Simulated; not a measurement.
The calculation's input:

```
crystal:
  lattice:
    - [0.0, 2.683869, 2.683869]
    - [2.683869, 0.0, 2.683869]
    - [2.683869, 2.683869, 0.0]
  atoms:
    - { symbol: Na, position: [0.0, 0.0, 0.0] }
    - { symbol: B, position: [0.5, 0.5, 0.5] }
kpoints:
  mp_grid:
    grid: [7, 7, 7]
  band_path:
    path:
      - [0.375, 0.375, 0.75]
      - [0.0, 0.0, 0.0]
      - [0.5, 0.5, 0.5]
      - [0.5, 0.25, 0.75]
      - [0.5, 0.0, 0.5]
    npoints: 4
hamiltonian:
  xc: lda
scf:
  n_extra_bands: 6
  occupations:
    method: methfessel_paxton
    width: 0.1
output:
  write_density: true
  write_potential: true
  volumetric_format: npy
  elf: true
  eigenvalues: true
```

Command:

```sh
python bands_nab.py
```

Below, planes, directions and counts refer to the conventional cell (a = 5.37 Å, b = 5.37 Å, c = 5.37 Å, α = 90.00°, β = 90.00°, γ = 90.00°).

Space group Fm-3m; a structure from a database of computed crystals, not necessarily the ambient phase.

Computed with DFT LDA, plane waves, PAW.

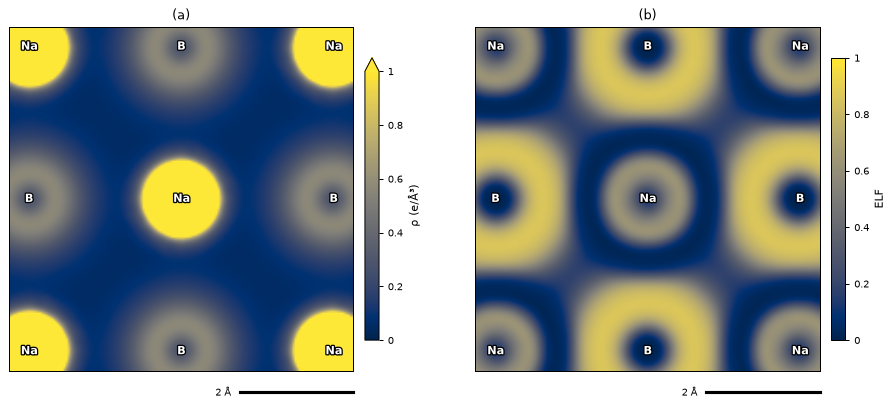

NaB. (a) valence pseudo-density; (b) electron localisation function on the (100) plane of the conventional cell.

Core electrons are frozen (PAW), and the valence fields are smoothed inside the atomic spheres.

Q: What does the map show?

A: The section cuts through Na and B sites. Na–B (2.68 Å): the density is about 0.11 e/Å³ at the midpoint, with its minimum of 0.09 e/Å³ about 1.2 Å from Na; the ELF peaks at about 0.85 in the valence shell of B, 0.8 Å from its nucleus, and is about 0.25 at the midpoint. Between the atoms the lowest density in this plane is 0.05 e/Å³.

Cost: the run behind this (2 atoms in its input) took 0.78 s of wall time on one thread of Arm Neoverse V1. The host was shared, so the time is rough. The program was a development build.
